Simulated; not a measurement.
**SnH₂+ (doublet): PBE0, B3LYP, BHLYP over a scan of the distance Sn1–H2, def2-SVP**

Aim: run SnH₂+ (doublet) with these functionals over a scan of the distance Sn1–H2, and hold them against the top wave-function level at the same points.

Computed with an electronic-structure code, Gaussian basis. Level: def2-SVP, all electrons in the functionals.

The runs, in order: PBE0, B3LYP, BHLYP, at 1.312 Å; 1.502 Å; 1.655 Å; 1.831 Å; 2.032 Å; 2.298 Å; 2.667 Å; 3.041 Å; 3.725 Å; 4.530 Å; 5.694 Å.

25 further runs of the same task are left out: 6 for a known fault of the program, 19 that didn't finish.

## (1) The geometry

The geometry derives from a PBE0/def2-TZVP stationary point (not a proven minimum). One bond is set to the value named and the two fragments are kept rigid. No spin-orbit coupling is included. Elements past krypton take def2 core potentials.

3 atoms, charge 1, spin multiplicity 2.

Atoms are counted from 1 here; the program's logs count them from 0.

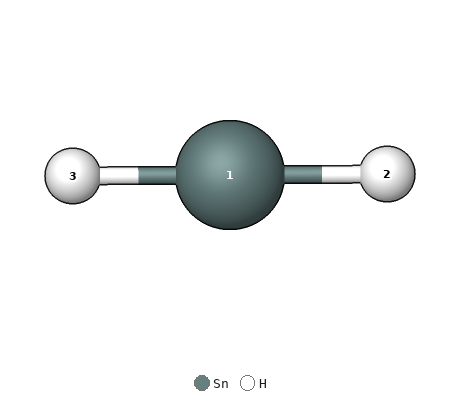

The geometry (tin teal, hydrogen white); atoms are numbered from 1 in the order of the file.

No dispersion term is added. B3LYP takes the VWN-RPA correlation.

The geometry shown and the zero of energy belong to the point 1.655 Å. The yardstick, FCI, and other wave-function levels (R restricted, U unrestricted, valence and pair active spaces) come from earlier runs.

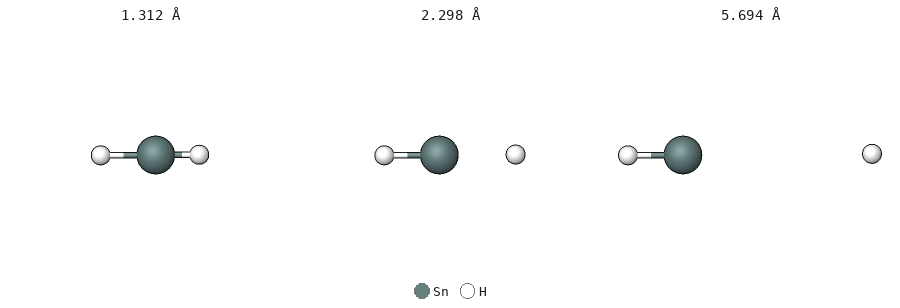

Three points of the scan; sticks are drawn by distance.

## (2) PBE0, 1.312 Å

The input, in.yaml:

```yaml
crystal:
  periodic: [false, false, false]
  atoms:
    - {symbol: Sn, position_ang: [0.000000, 0.000000, -0.114467]}
    - {symbol: H, position_ang: [0.000000, 0.000000, -1.426467]}
    - {symbol: H, position_ang: [0.000000, 0.000000, 1.540933]}
basis:
  gaussian: {orbitals: def2-SVP}
total_charge: 1
magnetization: {spin_polarized: true, initial_magnetization: 1}
hamiltonian: {xc: {name: PBE0}}
output: {orbitals: {seedname: orbitals}}
```

Started as:

```console
$ dft run in.yaml --threads 1 --pin off --events-out ev --progress --plain --max-ram 2393MiB
```

The program printed, shortened:

```text
Functional definition: PBE0
  name "PBE0"
  cite "Adamo & Barone, J. Chem. Phys. 110, 6158 (1999) doi:10.1063/1.478522"
  cite "Perdew, Burke & Ernzerhof, Phys. Rev. Lett. 77, 3865 (1996) doi:10.1103/PhysRevLett.77.3865"
  parent pbe
[...]
444 factors; integrals over basis functions are off by at most 5.2e-4 eV
[...]
mean field -5851.55091858 eV, -215.0405299342 hartree, gradient 8.0e-5 eV, S^2 0.754361; 0 other end points of the search recorded, 0 dependent functions left out
reference -5851.55094365 eV, -215.0405308554 hartree; 12, 11 occupied and 24, 25 virtual orbitals, 444 factors
Total energy: -5851.55094365 eV, -215.0405308554 hartree
```

It took 0.84 s on 1 thread of Intel Xeon Platinum 8488C, shared host.

From the report: ⟨S²⟩ of the determinant 0.754 (pure doublet: 0.75).

## (3) PBE0, 1.502 Å

The input, in.yaml:

```yaml
crystal:
  periodic: [false, false, false]
  atoms:
    - {symbol: Sn, position_ang: [0.000000, 0.000000, -0.051133]}
    - {symbol: H, position_ang: [0.000000, 0.000000, -1.553133]}
    - {symbol: H, position_ang: [0.000000, 0.000000, 1.604267]}
basis:
  gaussian: {orbitals: def2-SVP}
total_charge: 1
magnetization: {spin_polarized: true, initial_magnetization: 1}
hamiltonian: {xc: {name: PBE0}}
output: {orbitals: {seedname: orbitals}}
```

Launched as before.

The program printed, shortened:

```text
Functional definition: PBE0
  name "PBE0"
  cite "Adamo & Barone, J. Chem. Phys. 110, 6158 (1999) doi:10.1063/1.478522"
  cite "Perdew, Burke & Ernzerhof, Phys. Rev. Lett. 77, 3865 (1996) doi:10.1103/PhysRevLett.77.3865"
  parent pbe
[...]
444 factors; integrals over basis functions are off by at most 5.7e-4 eV
[...]
mean field -5852.93179589 eV, -215.0912762393 hartree, gradient 9.8e-6 eV, S^2 0.754848; 0 other end points of the search recorded, 0 dependent functions left out
reference -5852.93182053 eV, -215.0912771450 hartree; 12, 11 occupied and 24, 25 virtual orbitals, 444 factors
Total energy: -5852.93182053 eV, -215.0912771450 hartree
```

Wall time 1.2 s (1 thread of Intel Xeon Platinum 8488C, shared host).

From the report: ⟨S²⟩ of the determinant 0.755 (pure doublet: 0.75).

## (4) PBE0, 1.655 Å

The input, in.yaml:

```yaml
crystal:
  periodic: [false, false, false]
  atoms:
    - {symbol: Sn, position_ang: [0.000000, 0.000000, 0.000000]}
    - {symbol: H, position_ang: [0.000000, 0.000000, -1.655400]}
    - {symbol: H, position_ang: [0.000000, 0.000000, 1.655400]}
basis:
  gaussian: {orbitals: def2-SVP}
total_charge: 1
magnetization: {spin_polarized: true, initial_magnetization: 1}
hamiltonian: {xc: {name: PBE0}}
output: {forces: true, orbitals: {seedname: orbitals}}
```

Same command.

The program printed:

```text
Functional definition: PBE0
  name "PBE0"
  cite "Adamo & Barone, J. Chem. Phys. 110, 6158 (1999) doi:10.1063/1.478522"
  cite "Perdew, Burke & Ernzerhof, Phys. Rev. Lett. 77, 3865 (1996) doi:10.1103/PhysRevLett.77.3865"
  parent pbe
  parameter a = 0.25
  parameter kappa = 0.804
  parameter beta = 0.06672455060314922
  exchange = (1 - a)*pbe_x(kappa = kappa, mu = beta*pi^2/3) + a*exact_x
  correlation = pbe_c(beta = beta)
444 factors; integrals over basis functions are off by at most 5.2e-4 eV
mean field evaluation 1: about -5853.0091 eV, gradient 4.6e0 eV
mean field evaluation 2: about -5853.1706 eV, gradient 1.2e0 eV
mean field evaluation 4: about -5853.1895 eV, gradient 2.2e-1 eV
mean field evaluation 8: about -5853.1904 eV, gradient 6.7e-3 eV
mean field evaluation 16: about -5853.1904 eV, gradient 2.1e-5 eV
mean field -5853.19042190 eV, -215.1007805699 hartree, gradient 2.1e-5 eV, S^2 0.755377; 1 other end points of the search recorded, 0 dependent functions left out
the calculation of the forces begins
reference -5853.19044672 eV, -215.1007814820 hartree; 12, 11 occupied and 24, 25 virtual orbitals, 444 factors
Total energy: -5853.19044672 eV, -215.1007814820 hartree
Atom 0 at     0.000000     0.000000     0.000000 Å, force     0.000000     0.000000    -0.000000 eV/Å
Atom 1 at     0.000000     0.000000    -1.655400 Å, force    -0.000000    -0.000000    -0.145515 eV/Å
Atom 2 at     0.000000     0.000000     1.655400 Å, force    -0.000000    -0.000000     0.145515 eV/Å
Dipole moment:    -0.000000    -0.000000     0.000000 e Å
```

It took 1.1 s on 1 thread of Intel Xeon Platinum 8488C, shared host.

From the report: ⟨S²⟩ of the determinant 0.755 (pure doublet: 0.75).

Orbitals, density, ELF and potential are computed afterwards from the orbital file.

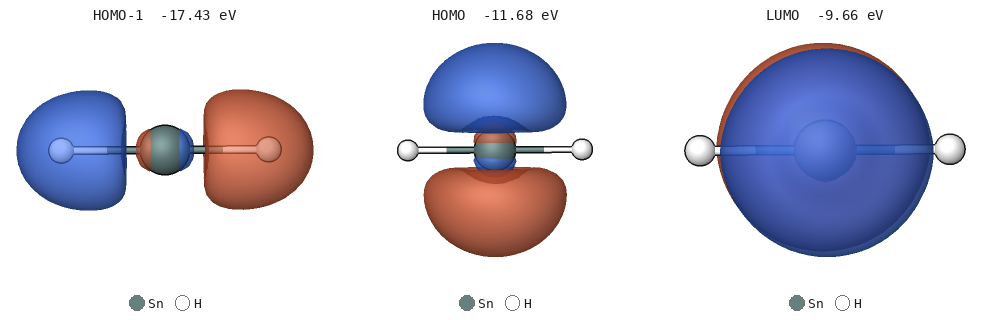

PBE0/def2-SVP orbitals (alpha spin) near the gap, drawn at the value that encloses 70 % of each; the two colours are the two signs.

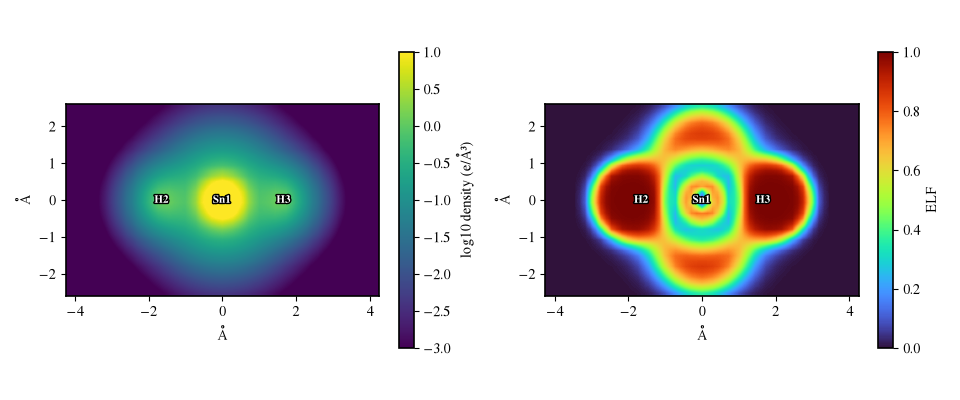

Density (left) and ELF (right) in a plane through or near 3 of the atoms.

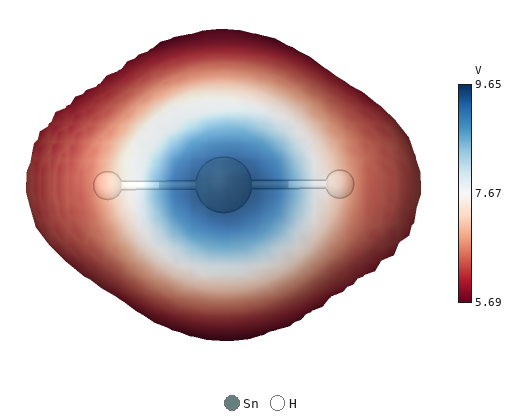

The potential that a unit positive charge feels on the 0.002 e/bohr³ surface, from 5.69 to 9.65 V.

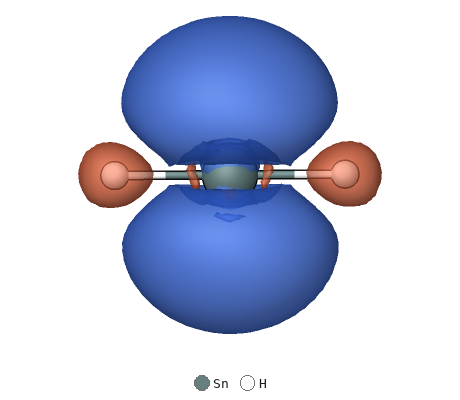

Spin density at ±0.01 e/Å³ (alpha excess blue, beta excess red).

## (5) PBE0, 1.831 Å

The input, in.yaml:

```yaml
crystal:
  periodic: [false, false, false]
  atoms:
    - {symbol: Sn, position_ang: [0.000000, 0.000000, 0.058533]}
    - {symbol: H, position_ang: [0.000000, 0.000000, -1.772467]}
    - {symbol: H, position_ang: [0.000000, 0.000000, 1.713933]}
basis:
  gaussian: {orbitals: def2-SVP}
total_charge: 1
magnetization: {spin_polarized: true, initial_magnetization: 1}
hamiltonian: {xc: {name: PBE0}}
output: {forces: true, orbitals: {seedname: orbitals}}
```

The command is unchanged.

The program printed:

```text
Functional definition: PBE0
  name "PBE0"
  cite "Adamo & Barone, J. Chem. Phys. 110, 6158 (1999) doi:10.1063/1.478522"
  cite "Perdew, Burke & Ernzerhof, Phys. Rev. Lett. 77, 3865 (1996) doi:10.1103/PhysRevLett.77.3865"
  parent pbe
  parameter a = 0.25
  parameter kappa = 0.804
  parameter beta = 0.06672455060314922
  exchange = (1 - a)*pbe_x(kappa = kappa, mu = beta*pi^2/3) + a*exact_x
  correlation = pbe_c(beta = beta)
444 factors; integrals over basis functions are off by at most 5.6e-4 eV
mean field evaluation 1: about -5851.5064 eV, gradient 8.6e0 eV
mean field evaluation 2: about -5852.1647 eV, gradient 8.6e0 eV
mean field evaluation 4: about -5852.9667 eV, gradient 1.7e0 eV
mean field evaluation 8: about -5853.0161 eV, gradient 3.0e-1 eV
mean field evaluation 16: about -5853.0179 eV, gradient 3.6e-5 eV
mean field evaluation 32: about -5852.3023 eV, gradient 7.3e-1 eV
mean field -5853.01790265 eV, -215.0944406043 hartree, gradient 3.7e-5 eV, S^2 0.756558; 4 other end points of the search recorded, 0 dependent functions left out
the calculation of the forces begins
reference -5853.01792755 eV, -215.0944415193 hartree; 12, 11 occupied and 24, 25 virtual orbitals, 444 factors
Total energy: -5853.01792755 eV, -215.0944415193 hartree
Atom 0 at     0.000000     0.000000     0.058533 Å, force     0.000000    -0.000000    -2.133153 eV/Å
Atom 1 at     0.000000     0.000000    -1.772467 Å, force    -0.000000     0.000000     1.857657 eV/Å
Atom 2 at     0.000000     0.000000     1.713933 Å, force    -0.000000     0.000000     0.275497 eV/Å
Dipole moment:     0.000000     0.000000    -0.036208 e Å
```

It took 2.1 s on 1 thread of Intel Xeon Platinum 8488C, shared host.

From the report: ⟨S²⟩ of the determinant 0.757 (pure doublet: 0.75).

From 1.655 Å: +16.6 kJ/mol.

## (6) PBE0, 2.032 Å

The input, in.yaml:

```yaml
crystal:
  periodic: [false, false, false]
  atoms:
    - {symbol: Sn, position_ang: [0.000000, 0.000000, 0.125533]}
    - {symbol: H, position_ang: [0.000000, 0.000000, -1.906467]}
    - {symbol: H, position_ang: [0.000000, 0.000000, 1.780933]}
basis:
  gaussian: {orbitals: def2-SVP}
total_charge: 1
magnetization: {spin_polarized: true, initial_magnetization: 1}
hamiltonian: {xc: {name: PBE0}}
output: {forces: true, orbitals: {seedname: orbitals}}
```

Same command.

The program printed:

```text
Functional definition: PBE0
  name "PBE0"
  cite "Adamo & Barone, J. Chem. Phys. 110, 6158 (1999) doi:10.1063/1.478522"
  cite "Perdew, Burke & Ernzerhof, Phys. Rev. Lett. 77, 3865 (1996) doi:10.1103/PhysRevLett.77.3865"
  parent pbe
  parameter a = 0.25
  parameter kappa = 0.804
  parameter beta = 0.06672455060314922
  exchange = (1 - a)*pbe_x(kappa = kappa, mu = beta*pi^2/3) + a*exact_x
  correlation = pbe_c(beta = beta)
444 factors; integrals over basis functions are off by at most 6.6e-4 eV
mean field evaluation 1: about -5851.6914 eV, gradient 8.1e0 eV
mean field evaluation 2: about -5852.3256 eV, gradient 2.5e0 eV
mean field evaluation 4: about -5852.3858 eV, gradient 7.1e-1 eV
mean field evaluation 8: about -5852.4067 eV, gradient 5.9e-2 eV
mean field evaluation 16: about -5852.4068 eV, gradient 8.6e-5 eV
mean field evaluation 32: about -5852.5339 eV, gradient 9.6e-2 eV
mean field evaluation 64: about -5852.5352 eV, gradient 8.5e-5 eV
mean field -5852.53516233 eV, -215.0767002246 hartree, gradient 6.8e-6 eV, S^2 0.761590; 5 other end points of the search recorded, 0 dependent functions left out
the calculation of the forces begins
reference -5852.53518684 eV, -215.0767011254 hartree; 12, 11 occupied and 24, 25 virtual orbitals, 444 factors
Total energy: -5852.53518684 eV, -215.0767011254 hartree
Atom 0 at     0.000000     0.000000     0.125533 Å, force    -0.000000    -0.000000    -3.194092 eV/Å
Atom 1 at     0.000000     0.000000    -1.906467 Å, force     0.000000     0.000000     2.767643 eV/Å
Atom 2 at     0.000000     0.000000     1.780933 Å, force     0.000000     0.000000     0.426449 eV/Å
Dipole moment:     0.000000    -0.000000    -0.094244 e Å
```

Wall time 3.4 s (1 thread of Intel Xeon Platinum 8488C, shared host).

From the report: ⟨S²⟩ of the determinant 0.762 (pure doublet: 0.75).

From 1.655 Å: +63.2 kJ/mol.

The fields below are evaluated on a grid from the run's orbitals.

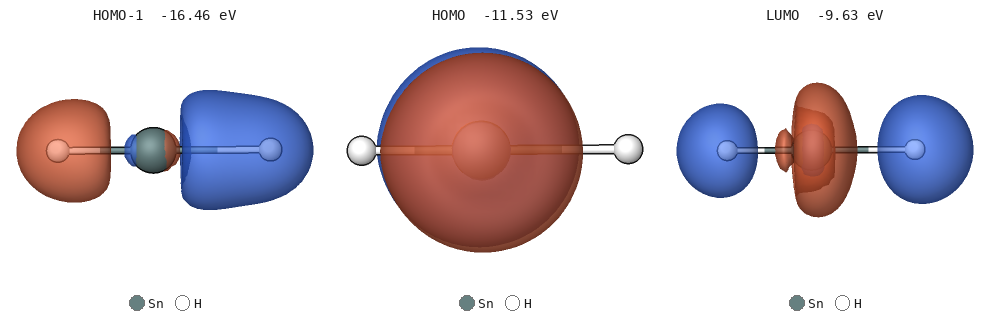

PBE0/def2-SVP orbitals (alpha spin) near the gap, drawn at the value that encloses 70 % of each; the two colours are the two signs.

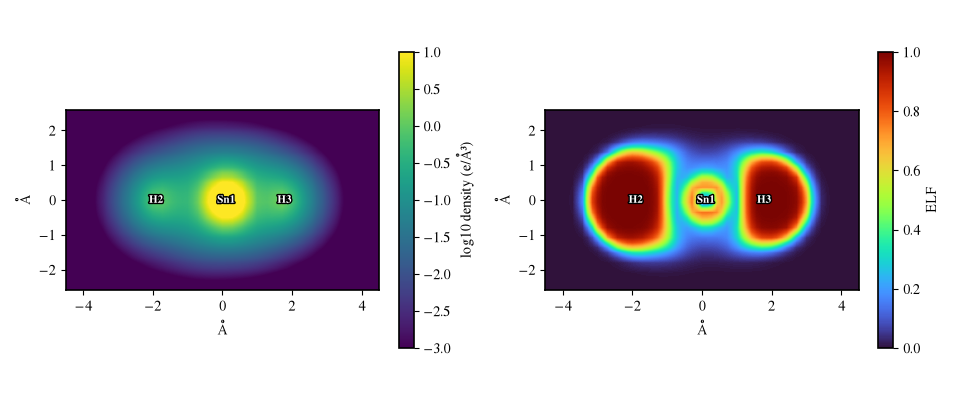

Density (left) and ELF (right) in a plane through or near 3 of the atoms.

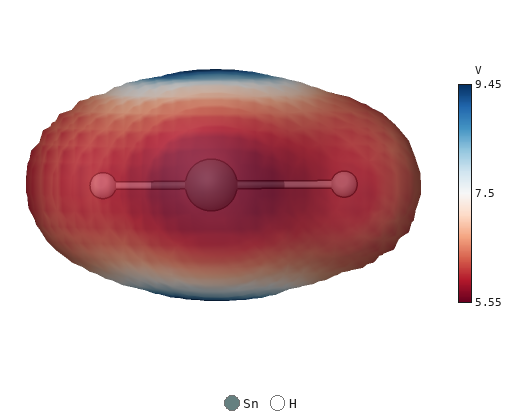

The potential that a unit positive charge feels on the 0.002 e/bohr³ surface, from 5.55 to 9.45 V.

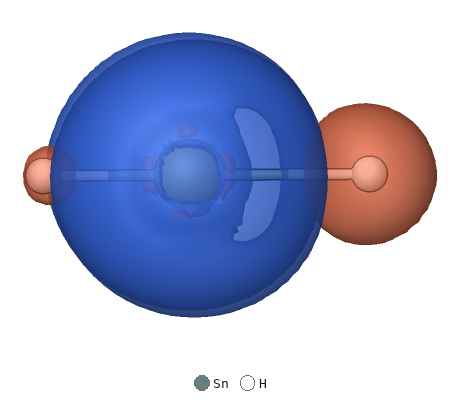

Spin density at ±0.01 e/Å³ (alpha excess blue, beta excess red).

## (7) PBE0, 2.298 Å

The input, in.yaml:

```yaml
crystal:
  periodic: [false, false, false]
  atoms:
    - {symbol: Sn, position_ang: [0.000000, 0.000000, 0.214200]}
    - {symbol: H, position_ang: [0.000000, 0.000000, -2.083800]}
    - {symbol: H, position_ang: [0.000000, 0.000000, 1.869600]}
basis:
  gaussian: {orbitals: def2-SVP}
total_charge: 1
magnetization: {spin_polarized: true, initial_magnetization: 1}
hamiltonian: {xc: {name: PBE0}}
output: {forces: true, orbitals: {seedname: orbitals}}
```

The command is unchanged.

The program printed:

```text
Functional definition: PBE0
  name "PBE0"
  cite "Adamo & Barone, J. Chem. Phys. 110, 6158 (1999) doi:10.1063/1.478522"
  cite "Perdew, Burke & Ernzerhof, Phys. Rev. Lett. 77, 3865 (1996) doi:10.1103/PhysRevLett.77.3865"
  parent pbe
  parameter a = 0.25
  parameter kappa = 0.804
  parameter beta = 0.06672455060314922
  exchange = (1 - a)*pbe_x(kappa = kappa, mu = beta*pi^2/3) + a*exact_x
  correlation = pbe_c(beta = beta)
444 factors; integrals over basis functions are off by at most 6.0e-4 eV
mean field evaluation 1: about -5851.7762 eV, gradient 7.5e0 eV
mean field evaluation 2: about -5852.3991 eV, gradient 2.5e0 eV
mean field evaluation 4: about -5852.4675 eV, gradient 8.4e-1 eV
mean field evaluation 8: about -5852.4944 eV, gradient 8.3e-2 eV
mean field evaluation 16: about -5852.4946 eV, gradient 1.0e-5 eV
mean field -5852.49460450 eV, -215.0752097520 hartree, gradient 9.9e-6 eV, S^2 0.759999; 1 other end points of the search recorded, 0 dependent functions left out
the calculation of the forces begins
reference -5852.49462978 eV, -215.0752106812 hartree; 12, 11 occupied and 24, 25 virtual orbitals, 444 factors
Total energy: -5852.49462978 eV, -215.0752106812 hartree
Atom 0 at     0.000000     0.000000     0.214200 Å, force    -0.000000    -0.000000    -1.928171 eV/Å
Atom 1 at     0.000000     0.000000    -2.083800 Å, force     0.000000     0.000000    -0.236009 eV/Å
Atom 2 at     0.000000     0.000000     1.869600 Å, force     0.000000     0.000000     2.164180 eV/Å
Dipole moment:     0.000000     0.000000     0.097444 e Å
```

It took 1.3 s on 1 thread of Intel Xeon Platinum 8488C, shared host.

From the report: ⟨S²⟩ of the determinant 0.760 (pure doublet: 0.75).

From 1.655 Å: +67.1 kJ/mol.

The fields below are evaluated on a grid from the run's orbitals.

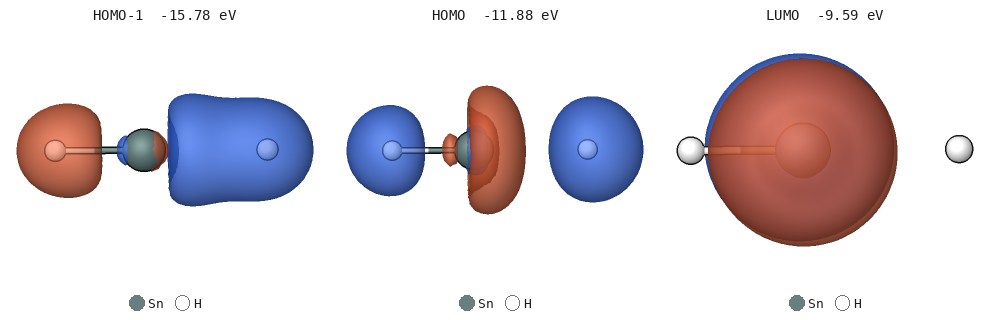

PBE0/def2-SVP orbitals (alpha spin) near the gap, drawn at the value that encloses 70 % of each; the two colours are the two signs.

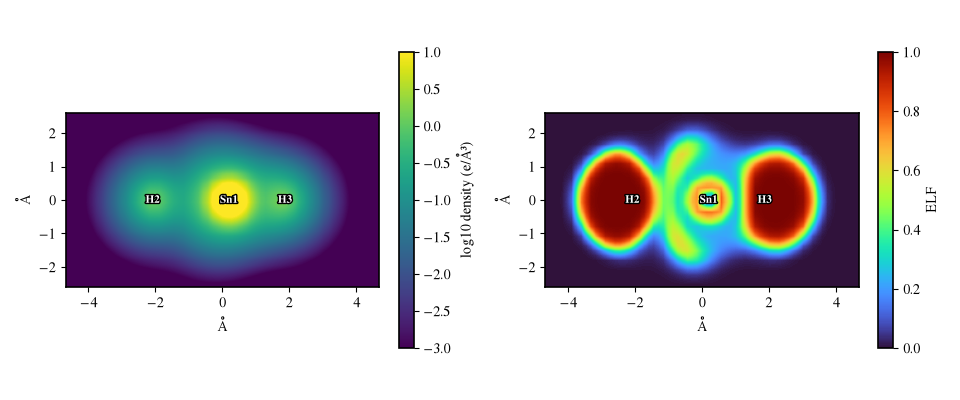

Density (left) and ELF (right) in a plane through or near 3 of the atoms.

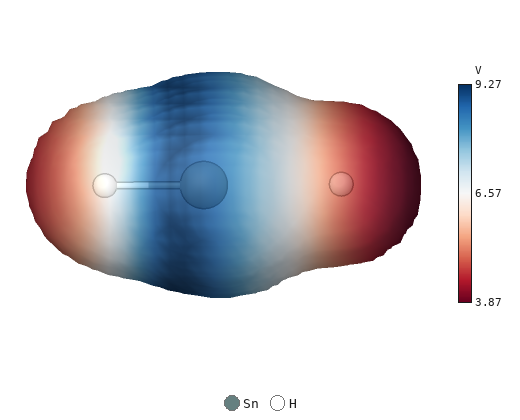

The potential that a unit positive charge feels on the 0.002 e/bohr³ surface, from 3.87 to 9.27 V.

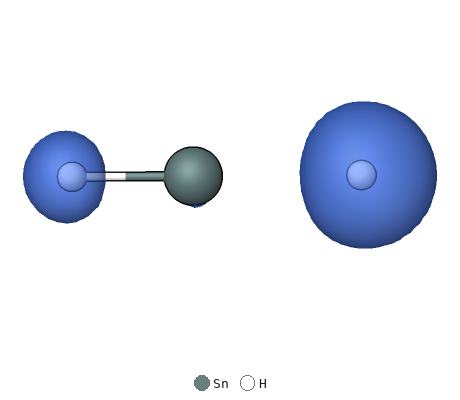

Spin density at ±0.04 e/Å³ (alpha excess blue, beta excess red).

## (8) PBE0, 2.667 Å

The input, in.yaml:

```yaml
crystal:
  periodic: [false, false, false]
  atoms:
    - {symbol: Sn, position_ang: [0.000000, 0.000000, 0.337200]}
    - {symbol: H, position_ang: [0.000000, 0.000000, -2.329800]}
    - {symbol: H, position_ang: [0.000000, 0.000000, 1.992600]}
basis:
  gaussian: {orbitals: def2-SVP}
total_charge: 1
magnetization: {spin_polarized: true, initial_magnetization: 1}
hamiltonian: {xc: {name: PBE0}}
output: {forces: true, orbitals: {seedname: orbitals}}
```

The command is unchanged.

The program printed:

```text
Functional definition: PBE0
  name "PBE0"
  cite "Adamo & Barone, J. Chem. Phys. 110, 6158 (1999) doi:10.1063/1.478522"
  cite "Perdew, Burke & Ernzerhof, Phys. Rev. Lett. 77, 3865 (1996) doi:10.1103/PhysRevLett.77.3865"
  parent pbe
  parameter a = 0.25
  parameter kappa = 0.804
  parameter beta = 0.06672455060314922
  exchange = (1 - a)*pbe_x(kappa = kappa, mu = beta*pi^2/3) + a*exact_x
  correlation = pbe_c(beta = beta)
444 factors; integrals over basis functions are off by at most 5.3e-4 eV
mean field evaluation 1: about -5851.9034 eV, gradient 7.3e0 eV
mean field evaluation 2: about -5852.4604 eV, gradient 2.9e0 eV
mean field evaluation 4: about -5852.5685 eV, gradient 2.3e-1 eV
mean field evaluation 8: about -5852.5713 eV, gradient 2.3e-2 eV
mean field evaluation 16: about -5852.5713 eV, gradient 3.1e-5 eV
mean field -5852.57127950 eV, -215.0780275062 hartree, gradient 3.1e-5 eV, S^2 0.753420; 1 other end points of the search recorded, 0 dependent functions left out
the calculation of the forces begins
reference -5852.57130536 eV, -215.0780284568 hartree; 12, 11 occupied and 24, 25 virtual orbitals, 444 factors
Total energy: -5852.57130536 eV, -215.0780284568 hartree
Atom 0 at     0.000000     0.000000     0.337200 Å, force     0.000000    -0.000000    -1.724567 eV/Å
Atom 1 at     0.000000     0.000000    -2.329800 Å, force    -0.000000     0.000000    -0.184124 eV/Å
Atom 2 at     0.000000     0.000000     1.992600 Å, force    -0.000000     0.000000     1.908691 eV/Å
Dipole moment:     0.000000    -0.000000     0.059389 e Å
```

Run time: 1.1 s. Hardware: 1 thread of Intel Xeon Platinum 8488C, shared host.

From the report: ⟨S²⟩ of the determinant 0.753 (pure doublet: 0.75).

From 1.655 Å: +59.7 kJ/mol.

(Part 1 of 3 ends here.)
